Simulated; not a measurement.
## MgRh: geometry relaxation

- system: MgRh (2 atoms in the cell)
- method: DFT LDA, scalar-relativistic, plane waves, PAW, no spin polarisation

The structure derives from an entry of the Crystallography Open Database.

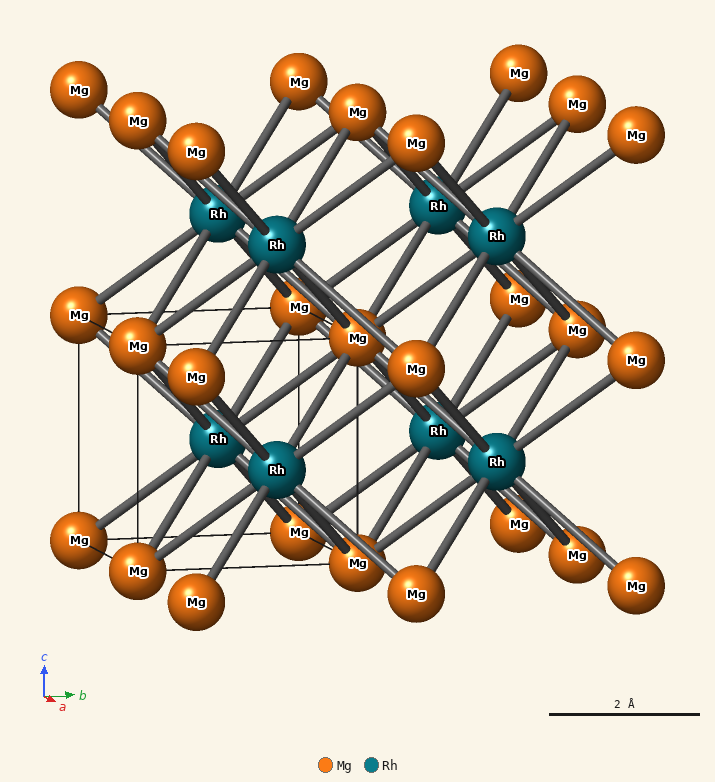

Figure 1. The input geometry (ball-and-stick view of the cell of the calculation, repeated 2 × 2 × 2, seen slightly off an axis). Near neighbours in the crystal (not all of them lie inside the picture): Mg has 8 Rh at 2.64 Å; Rh has 8 Mg at 2.64 Å.

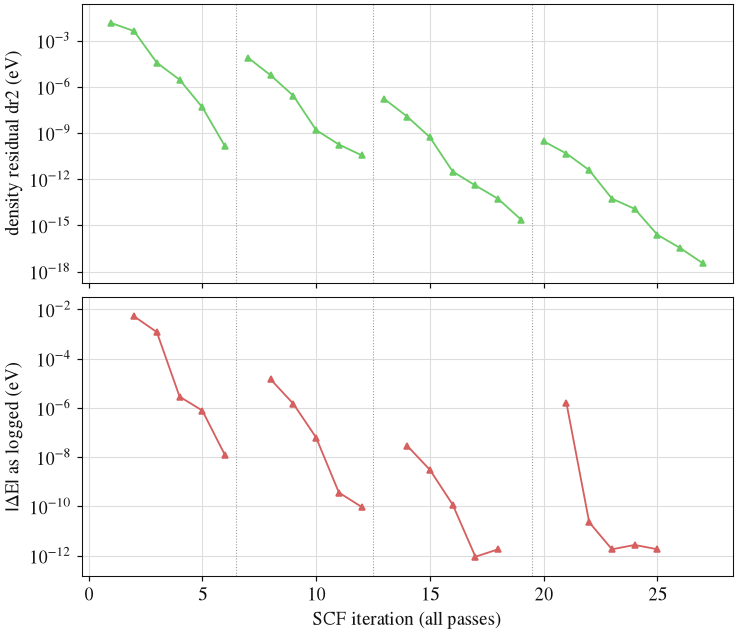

Figure 2. Convergence of the self-consistent field: density residual dr2 and size of the energy change against the SCF iteration. The dotted lines part the SCF passes of the relaxation: geometry steps, rejected trials and re-solves on a re-selected basis. The passes take 6, 6, 7 and 8 iterations.

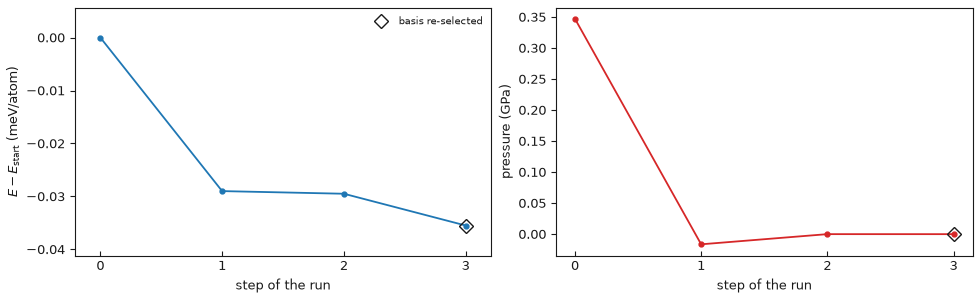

Figure 3. Progress of the relaxation, step by step (the first geometry is step 0 here and step 1 in the log). After 2 geometry steps the energy has fallen by next to nothing (0.0 meV per atom). All forces vanish by symmetry, so only the cell relaxes. Pressure: 0.35 GPa at the start and 0.00 GPa at the end. No atom moves by more than 0.005 Å relative to the cell. Cell: a = b = c 3.047 → 3.050 Å (+0.1 %). Volume +0.2 %. The space group stays Pm-3m (No. 221). A last SCF at the same geometry on a re-selected plane-wave basis shifts the energy by next to nothing (0.0 meV per atom).

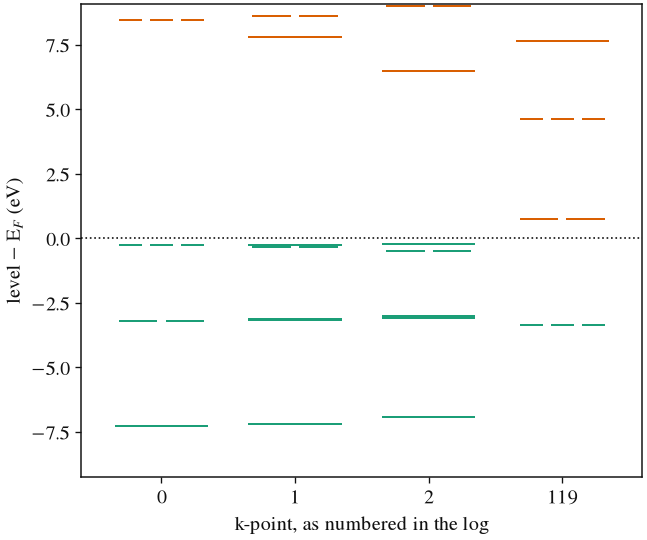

Figure 4. Kohn–Sham levels near the Fermi level (dotted) at the few k-points that the log prints; levels within 0.02 eV of each other stand side by side. The system is metallic on the full mesh.

The input that produced these results follows, with the program's output.

Input file
```yaml
crystal:
  lattice:
    - [3.0471715163, 0.0, 0.0]
    - [0.0, 3.0471715163, 0.0]
    - [0.0, 0.0, 3.0471715163]
  atoms:
    - { symbol: Mg, position: [0.0, 0.0, 0.0] }
    - { symbol: Rh, position: [0.5, 0.5, 0.5] }
basis:
  ecutwfc: 420
kpoints:
  mp_grid: { grid: [14, 14, 14] }
hamiltonian:
  xc: lda
scf:
  occupations: { method: fermi_dirac, width: 0.15 }
output:
  forces: true
  stress: true
  eigenvalues: true
relax:
  adjacent_minimum: "off"
  f_tol: 0.001
  max_steps: 60
  cell: { stress_tol: 0.01 }
```

Launch command:
```bash
dft run input.yaml --threads 1 --pin off --max-ram 2560MiB --backend cpu --events-out ev --progress --plain --runs-dir out
```

Output
```
Engine: dft, aarch64-unknown-linux-gnu
Pseudopotentials: kind: paw
Pseudopotential: Mg, paw, valence charge 10, recommended cutoff 420 eV (normal), Mg.paw
Pseudopotential: Rh, paw, valence charge 17, recommended cutoff 420 eV (normal), Rh.paw
Functional definition: SPW92
  exchange = slater_x
  correlation = pw_c
Crystal: 2 atoms, lattice volume = 28.294 Å³
Basis set: ecut = 420 eV, 515 PW (Γ)
Bands: 18, of which v1, the nominal top of the filled ones, is band 14 counted from 1 (13 counted from 0)
Symmetry: 48 space group operations
Space group: Pm-3m (ITA 221), of the structure as read, at distance tolerance 3.0e-5 Å
k-points: 120 of 2744
Non-local potential: Mg, projectors of the file, l = 0: 3, l = 1: 2, l = 2: 1
Non-local potential: Rh, projectors of the file, l = 0: 3, l = 1: 2, l = 2: 2, l = 3: 1
PAW form: soft (Blöchl's): semilocal exchange-correlation on the pseudo side does not see the compensation charge
PAW frozen core: Mg, regenerated for the run's functional, and the local potential with it (the file was generated under x = pbe(κ = 0.804, μ = 0.2195149727645171), c = pbe(β = 0.06672455060314922))
PAW frozen core: Rh, regenerated for the run's functional, and the local potential with it (the file was generated under x = pbe(κ = 0.804, μ = 0.2195149727645171), c = pbe(β = 0.06672455060314922))
PAW one-centre angular grid: Mg, 110 points (default); XC on 64 Gauss nodes
PAW one-centre angular grid: Rh, 590 points (default); XC on 64 Gauss nodes
Initial density: superposition of atomic densities (neutral atoms: chi_scale 0, normalization atom), corrected by the library's trained network
Initial wavefunctions: pseudopotential atomic-orbital guess
Functional: x = slater, c = lda
SCF iter   1: F=—  HF=-8181.136224 eV  |F-HF|=—  |Δ(HF+E_count)|=         —  Δρ=1.02e-2  dr2=1.40e-2  ethr=1.77e-3  ⟨swp⟩=4.9  Hψ=9192  notcnv=0
preconditioner: auto → none  [metal: Δε(μ)=0.029 eV  Ē_g=9.347 eV  σ=0.150 eV  W_gap=0.05  n_scr=6 (ndim 8)  ℏωp=23.2 eV  f_vac=0.000  D(μ)=1.26/eV (n_scr^D=6)  sad-step TF]
SCF iter   2: F=—  HF=-8181.130984 eV  |F-HF|=—  |Δ(HF+E_count)|=   5.24e-3  Δρ=5.11e-3  dr2=4.12e-3  ethr=5.18e-5  ⟨swp⟩=2.1  Hψ=4461  notcnv=0
SCF iter   3: F=—  HF=-8181.129779 eV  |F-HF|=—  |Δ(HF+E_count)|=   1.20e-3  Δρ=6.99e-4  dr2=3.66e-5  ethr=1.53e-5  ⟨swp⟩=2.0  Hψ=3115  notcnv=0
SCF iter   4: F=—  HF=-8181.129782 eV  |F-HF|=—  |Δ(HF+E_count)|=   2.88e-6  Δρ=1.55e-4  dr2=2.90e-6  ethr=1.35e-7  ⟨swp⟩=2.8  Hψ=3740  notcnv=0
iter 5 did not close the SCF: its close was put off for the readings that it lacked (scf_convergence_deferred on its scf_iter line)
SCF iter   5: F=-8181.129783 eV  HF=-8181.129783 eV  |F-HF|=6.45e-9  |Δ(HF+E_count)|=   7.80e-7  Δρ=1.52e-5  dr2=4.67e-8  ethr=1.08e-8  ⟨swp⟩=2.1  Hψ=3256  notcnv=0
SCF iter   6: F=-8181.129783 eV  HF=-8181.129783 eV  |F-HF|=9.55e-11  |Δ(HF+E_count)|=   1.19e-8  Δρ=1.22e-6  dr2=1.34e-10  ethr=1.73e-10  ⟨swp⟩=2.0  Hψ=6745  notcnv=0
SCF 1 converged in 6 iterations: F = -8181.129783 eV  dr2 = 1.34e-10
  greatest PAW one-centre occupation: 1.001 electrons in one spin orbital (limit 2), on the Mg atom at site 0 (counted from 0), in its partial waves of l = 1
relax step   1: F+E_penalty+E_count = -8181.12978287 eV  Δ(F+E_penalty+E_count) = +0.000e0 eV  max|allowed force component| = 1.657e-29 eV/Å  Δτ_max = 0.0000 Å  P = +0.347 GPa  Ω = 28.294 Å³  (6 SCF iters, dr2 threshold 1.00e-7 eV, accepted)
Crystal: 2 atoms, lattice volume = 28.368 Å³
Initial density: handed on by an earlier stage of this run
Initial wavefunctions: those handed on with the density
iter 1 solved again at ethr=2.78e-7 eV; its pass at ethr=3.10e-3 eV (dr2=7.49e-5 eV) is discarded
SCF iter   1: F=—  HF=-8181.129857 eV  |F-HF|=—  |Δ(HF+E_count)|=         —  Δρ=4.54e-4  dr2=7.95e-5  ethr=2.78e-7  ⟨swp⟩=2.4  Hψ=10902  notcnv=0
preconditioner: auto → none  [metal: Δε(μ)=0.015 eV  Ē_g=9.325 eV  σ=0.150 eV  W_gap=0.02  n_scr=6 (ndim 8)  ℏωp=23.1 eV  f_vac=0.000  D(μ)=1.23/eV (n_scr^D=6)]
SCF iter   2: F=—  HF=-8181.129843 eV  |F-HF|=—  |Δ(HF+E_count)|=   1.45e-5  Δρ=1.24e-4  dr2=5.63e-6  ethr=2.78e-7  ⟨swp⟩=1.7  Hψ=2395  notcnv=0
SCF iter   3: F=—  HF=-8181.129841 eV  |F-HF|=—  |Δ(HF+E_count)|=   1.47e-6  Δρ=2.54e-5  dr2=2.61e-7  ethr=2.09e-8  ⟨swp⟩=1.4  Hψ=2226  notcnv=0
iter 4 did not close the SCF: its close was put off for the readings that it lacked (scf_convergence_deferred on its scf_iter line)
SCF iter   4: F=-8181.129841 eV  HF=-8181.129841 eV  |F-HF|=6.33e-10  |Δ(HF+E_count)|=   6.27e-8  Δρ=4.11e-6  dr2=1.55e-9  ethr=9.65e-10  ⟨swp⟩=1.9  Hψ=2409  notcnv=0
iter 5 did not close the SCF: its close was put off for the readings that it lacked (scf_convergence_deferred on its scf_iter line)
SCF iter   5: F=-8181.129841 eV  HF=-8181.129841 eV  |F-HF|=2.42e-10  |Δ(HF+E_count)|=  3.67e-10  Δρ=1.14e-6  dr2=1.78e-10  ethr=5.73e-12  ⟨swp⟩=2.0  Hψ=3786  notcnv=0
SCF iter   6: F=-8181.129841 eV  HF=-8181.129841 eV  |F-HF|=4.09e-11  |Δ(HF+E_count)|=  9.55e-11  Δρ=4.88e-7  dr2=3.56e-11  ethr=1.00e-12  ⟨swp⟩=1.0  Hψ=5428  notcnv=0
SCF 2 converged in 6 iterations: F = -8181.129841 eV  dr2 = 3.56e-11
  greatest PAW one-centre occupation: 1.000 electrons in one spin orbital (limit 2), on the Mg atom at site 0 (counted from 0), in its partial waves of l = 1
relax step   2: F+E_penalty+E_count = -8181.12984133 eV  Δ(F+E_penalty+E_count) = -5.847e-5 eV  max|allowed force component| = 1.362e-29 eV/Å  Δτ_max = 0.0000 Å  P = -0.016 GPa  Ω = 28.368 Å³  energy of the carried Pulay correction = -1.766e-5 eV  (6 SCF iters, dr2 threshold 2.00e-7 eV, accepted)
Crystal: 2 atoms, lattice volume = 28.364 Å³
iter 1 solved again at ethr=5.67e-10 eV; its pass at ethr=3.10e-3 eV (dr2=1.53e-7 eV) is discarded
SCF iter   1: F=—  HF=-8181.129842 eV  |F-HF|=—  |Δ(HF+E_count)|=         —  Δρ=2.03e-5  dr2=1.60e-7  ethr=5.67e-10  ⟨swp⟩=2.5  Hψ=10973  notcnv=0
preconditioner: auto → none  [metal: Δε(μ)=0.012 eV  Ē_g=9.323 eV  σ=0.150 eV  W_gap=0.02  n_scr=6 (ndim 8)  ℏωp=23.1 eV  f_vac=0.000  D(μ)=1.23/eV (n_scr^D=6)]
SCF iter   2: F=—  HF=-8181.129842 eV  |F-HF|=—  |Δ(HF+E_count)|=   2.91e-8  Δρ=5.64e-6  dr2=1.17e-8  ethr=5.67e-10  ⟨swp⟩=1.5  Hψ=2328  notcnv=0
iter 3 did not close the SCF: its close was put off for the readings that it lacked (scf_convergence_deferred on its scf_iter line)
SCF iter   3: F=-8181.129842 eV  HF=-8181.129842 eV  |F-HF|=4.18e-10  |Δ(HF+E_count)|=   3.07e-9  Δρ=1.14e-6  dr2=5.25e-10  ethr=4.32e-11  ⟨swp⟩=1.4  Hψ=2228  notcnv=0
iter 4 did not close the SCF: its close was put off for the readings that it lacked (scf_convergence_deferred on its scf_iter line)
SCF iter   4: F=-8181.129842 eV  HF=-8181.129842 eV  |F-HF|=0.00e0  |Δ(HF+E_count)|=  1.19e-10  Δρ=1.82e-7  dr2=3.14e-12  ethr=1.94e-12  ⟨swp⟩=1.9  Hψ=2406  notcnv=0
iter 5 did not close the SCF: its close was put off for the readings that it lacked (scf_convergence_deferred on its scf_iter line)
SCF iter   5: F=-8181.129842 eV  HF=-8181.129842 eV  |F-HF|=1.82e-12  |Δ(HF+E_count)|=  9.09e-13  Δρ=5.02e-8  dr2=3.89e-13  ethr=1.00e-12  ⟨swp⟩=1.0  Hψ=2160  notcnv=0
iter 6 did not close the SCF: its close was put off for the readings that it lacked (scf_convergence_deferred on its scf_iter line)
SCF iter   6: F=-8181.129842 eV  HF=-8181.129842 eV  |F-HF|=9.09e-13  |Δ(HF+E_count)|=  1.82e-12  Δρ=1.76e-8  dr2=5.24e-14  ethr=1.00e-12  ⟨swp⟩=1.0  Hψ=2160  notcnv=0
SCF iter   7: F=-8181.129842 eV  HF=-8181.129842 eV  |F-HF|=0.00e0  |Δ(HF+E_count)|=    0.00e0  Δρ=4.47e-9  dr2=2.39e-15  ethr=1.00e-12  ⟨swp⟩=1.4  Hψ=4959  notcnv=0
SCF 3 converged in 7 iterations: F = -8181.129842 eV  dr2 = 2.39e-15
relax step   3: F+E_penalty+E_count = -8181.12984231 eV  Δ(F+E_penalty+E_count) = -9.729e-7 eV  max|allowed force component| = 8.661e-30 eV/Å  Δτ_max = 0.0000 Å  P = -0.000 GPa  Ω = 28.364 Å³  energy of the carried Pulay correction = -1.686e-5 eV  (7 SCF iters, dr2 threshold 6.76e-10 eV, accepted)
Initial wavefunctions: pseudopotential atomic-orbital guess (no wavefunctions were taken with the density)
iter 1 solved again at ethr=4.17e-8 eV; its pass at ethr=3.10e-3 eV (dr2=1.13e-5 eV) is discarded
SCF iter   1: F=—  HF=-8181.129856 eV  |F-HF|=—  |Δ(HF+E_count)|=         —  Δρ=3.30e-6  dr2=2.87e-10  ethr=4.17e-8  ⟨swp⟩=3.1  Hψ=14895  notcnv=0
eigensolver tolerance schedule: the retry pair's looser diagonalisation over-reported the residual by 39151.95 of it (diagonalisation noise at 1.11 of the residual, at the tolerance the schedule requests for it); recorded, not acted on — ethr = c·dr2/N_el stays at c = 1.0e-1
SCF iter   2: F=—  HF=-8181.129854 eV  |F-HF|=—  |Δ(HF+E_count)|=   1.57e-6  Δρ=1.41e-6  dr2=4.62e-11  ethr=1.06e-12  ⟨swp⟩=3.2  Hψ=5255  notcnv=0
SCF iter   3: F=—  HF=-8181.129854 eV  |F-HF|=—  |Δ(HF+E_count)|=  2.27e-11  Δρ=4.13e-7  dr2=3.87e-12  ethr=1.71e-13 (applied; sched 1.00e-12)  ⟨swp⟩=2.0  Hψ=2275  notcnv=0
iter 4 did not close the SCF: its close was put off for the readings that it lacked (scf_convergence_deferred on its scf_iter line)
SCF iter   4: F=-8181.129854 eV  HF=-8181.129854 eV  |F-HF|=9.09e-13  |Δ(HF+E_count)|=  1.82e-12  Δρ=3.29e-8  dr2=5.42e-14  ethr=1.43e-14 (applied; sched 1.00e-12)  ⟨swp⟩=2.2  Hψ=2995  notcnv=0
iter 5 did not close the SCF: its close was put off for the readings that it lacked (scf_convergence_deferred on its scf_iter line)
SCF iter   5: F=-8181.129854 eV  HF=-8181.129854 eV  |F-HF|=0.00e0  |Δ(HF+E_count)|=  2.73e-12  Δρ=1.43e-8  dr2=1.17e-14  ethr=2.96e-15 (applied; sched 1.00e-12)  ⟨swp⟩=1.0  Hψ=2160  notcnv=0
iter 6 did not close the SCF: its close was put off for the readings that it lacked (scf_convergence_deferred on its scf_iter line)
SCF iter   6: F=-8181.129854 eV  HF=-8181.129854 eV  |F-HF|=9.09e-13  |Δ(HF+E_count)|=  1.82e-12  Δρ=1.85e-9  dr2=2.42e-16  ethr=2.96e-15 (applied; sched 1.00e-12)  ⟨swp⟩=1.0  Hψ=2160  notcnv=0
iter 7 did not close the SCF: its close was put off for the readings that it lacked (scf_convergence_deferred on its scf_iter line)
SCF iter   7: F=-8181.129854 eV  HF=-8181.129854 eV  |F-HF|=0.00e0  |Δ(HF+E_count)|=    0.00e0  Δρ=8.03e-10  dr2=3.33e-17  ethr=2.96e-15 (applied; sched 1.00e-12)  ⟨swp⟩=1.0  Hψ=2160  notcnv=0
SCF iter   8: F=-8181.129854 eV  HF=-8181.129854 eV  |F-HF|=0.00e0  |Δ(HF+E_count)|=    0.00e0  Δρ=2.69e-10  dr2=3.39e-18  ethr=1.00e-12  ⟨swp⟩=1.5  Hψ=4944  notcnv=0
SCF 4 converged in 8 iterations: F = -8181.129854 eV  dr2 = 3.39e-18
relax step   4: F+E_penalty+E_count = -8181.12985435 eV  Δ(F+E_penalty+E_count) = -1.205e-5 eV  max|allowed force component| = 8.299e-30 eV/Å  Δτ_max = 0.0000 Å  P = -0.000 GPa  Ω = 28.364 Å³  stress off target by 9.50e-5 GPa  SCF on the basis re-selected at this cell (its energy is not comparable with the rows above)  (8 SCF iters)
basis re-selected at this cell: Δ(F+E_penalty+E_count) = -1.205e-5 eV, ΔP = -0.000 GPa vs the last step (what re-selecting the basis moved, of the pressure what is left beyond the Pulay correction that the steps carried, after the strain that the cell walked since its last selection, with what the two solves' SCF thresholds leave and, on support functions, any second-order correction that the steps lacked; it is no measure of the basis error at this ecutwfc). This SCF's stress stands 9.50e-5 GPa from its target on what of the cell is left free (relax.cell.stress_tol is 1.00e-2 GPa) and its largest allowed force component is 8.30e-30 eV/Å (relax.f_tol is 1.00e-3 eV/Å): within both
SCF converged after 8 iterations
Free energy (F): -8181.129854 eV
Harris-Foulkes:  -8181.129854 eV  (|F-HF|=0.00e0)
Internal energy: -8181.032689 eV  (E = F + TS)
E sigma→0 (E₀):  -8181.081271 eV
Entropy (-TS):   -0.097166 eV (-48.583 meV/atom)
Fermi energy:    14.521504 eV
--- Per-component energies (eV) ---
  E_band       = -447.781923
  E_kinetic    = 655.144994
  E_local      = -3179.297160  (includes V_loc(G=0)·N_el)
  E_nonlocal   = 459.585949
  E_hartree    = 1118.944934
  E_xc         = -250.949314
  E_vxc        = -317.628786  (∫ρ·V_xc dr)
  E_paw        = -3735.872528  (= ΣΔE_a)
  E_vpaw       = -303.477575  (= ΣTr[D̂ρ^β])
  E_aug_tail   = 0.000786  (compensation charges beyond the density's cutoff)
  E_ewald      = -3249.363312
  E_core_change = 0.772962  (= ΣΔE_core)
  E_smearing   = -0.097166  (= −TS)
  E_closure    = 0.000000  (closes the sum)
  Σ components = -8181.129854   (vs F -8181.129854, Δ=0.00e0)
--- Forces (eV/Å), atoms counted from 1 ---
  atom   1  Mg     0.00000000    -0.00000000     0.00000000
  atom   2  Rh    -0.00000000    -0.00000000     0.00000000
  max |Σ_I F_I| component: 1.71e-29 eV/Å
--- Stress (GPa, compression-positive) ---
       -0.000095      -0.000000      -0.000000
       -0.000000      -0.000095      -0.000000
       -0.000000      -0.000000      -0.000095
  P = ⅓ Tr σ = -0.0001 GPa (-0.001 kbar)
--- Band table (eV; the first three rows and the last of 120) ---
  k-point 0: bands = ["-62.7072", "-58.7106", "-30.6559", "-30.6559", "-30.6559", "-26.1294", "-26.1294", "-26.1294", "7.2347", "11.3345", "11.3345", "14.2613", "14.2613", "14.2613", "22.9909", "22.9909", "22.9909", "26.2761"]
  k-point 1: bands = ["-62.7068", "-58.7105", "-30.6613", "-30.6553", "-30.6553", "-26.1313", "-26.1295", "-26.1295", "7.3292", "11.3585", "11.3811", "14.1949", "14.1949", "14.2689", "22.3134", "23.1297", "23.1297", "26.1368"]
  k-point 2: bands = ["-62.7057", "-58.7103", "-30.6765", "-30.6536", "-30.6536", "-26.1365", "-26.1298", "-26.1298", "7.6066", "11.4269", "11.5108", "14.0167", "14.0167", "14.2901", "20.9884", "23.5222", "23.5222", "25.7600"]
  k-point 119: bands = ["-62.6848", "-58.7048", "-30.7421", "-30.7421", "-30.7421", "-26.1606", "-26.1606", "-26.1606", "11.1670", "11.1670", "11.1670", "15.2595", "15.2595", "19.1421", "19.1421", "19.1421", "22.1781", "24.0444"]
--- Relaxed structure (3 steps of the walk, 3 accepted, 1 SCFs on fresh bases) ---
  F+E_penalty+E_count = -8181.12985435 eV   max|allowed force component| = 8.299e-30 eV/Å   (the final SCF, on the basis selected at the relaxed cell)
  cell:  # Å, volume = 28.3644 Å³
    - [3.049704544594459, -3.5308715647099323e-34, 3.209883240645393e-35]
    - [-3.5308715647099323e-34, 3.049704544594459, 0.0]
    - [3.209883240645393e-35, 0.0, 3.049704544594459]
  atoms:
    - { symbol: Mg, position: [-4.52631792330601e-37, -9.875602741685624e-37, 0.0] }
    - { symbol: Rh, position: [0.5, 0.5, 0.5] }
```

Trajectory as extended XYZ (Å, eV, eV/Å), 4 frames, from step=1 to step=4
```
2
Lattice="3.0472 0.0000 0.0000 0.0000 3.0472 0.0000 0.0000 0.0000 3.0472" Properties=species:S:1:pos:R:3:forces:R:3 step=1 energy=-8181.12978 pressure_GPa=0.35
Mg    0.0000    0.0000    0.0000    0.0000   0.0000   0.0000
Rh    1.5236    1.5236    1.5236    0.0000   0.0000   0.0000
2
Lattice="3.0498 0.0000 0.0000 0.0000 3.0498 0.0000 0.0000 0.0000 3.0498" Properties=species:S:1:pos:R:3:forces:R:3 step=2 energy=-8181.12984 pressure_GPa=-0.02
Mg    0.0000    0.0000    0.0000    0.0000   0.0000   0.0000
Rh    1.5249    1.5249    1.5249    0.0000   0.0000   0.0000
2
Lattice="3.0497 0.0000 0.0000 0.0000 3.0497 0.0000 0.0000 0.0000 3.0497" Properties=species:S:1:pos:R:3:forces:R:3 step=3 energy=-8181.12984 pressure_GPa=-0.00
Mg    0.0000    0.0000    0.0000    0.0000   0.0000   0.0000
Rh    1.5249    1.5249    1.5249    0.0000   0.0000   0.0000
2
Lattice="3.0497 0.0000 0.0000 0.0000 3.0497 0.0000 0.0000 0.0000 3.0497" Properties=species:S:1:pos:R:3:forces:R:3 step=4 energy=-8181.12985 pressure_GPa=-0.00
Mg    0.0000    0.0000    0.0000    0.0000   0.0000   0.0000
Rh    1.5249    1.5249    1.5249    0.0000   0.0000   0.0000
```

Results in brief

| quantity | value |
| --- | --- |
| outcome | converged |
| space group (tolerance 0.01 Å) | Pm-3m (221) |
| electrons treated | 27 |
| free energy | −8181.1299 eV |
| Fermi energy | 14.522 eV |
| gap on the k-point mesh | none (metallic) |
| pressure | 0.00 GPa |
| final volume | 28.36 Å³ |
| largest force (length of the vector) at the end | under 0.001 eV/Å |
| final cell | a = 3.050 Å, b = 3.050 Å, c = 3.050 Å, α = 90.00°, β = 90.00°, γ = 90.00° |
| hardware | 1 thread of Arm Neoverse N1, 98 GiB of memory available, shared host |
| wall time | 25 s |
| peak memory | 0.34 GiB |

Notes

Results for this metal are sensitive to the k-point mesh.
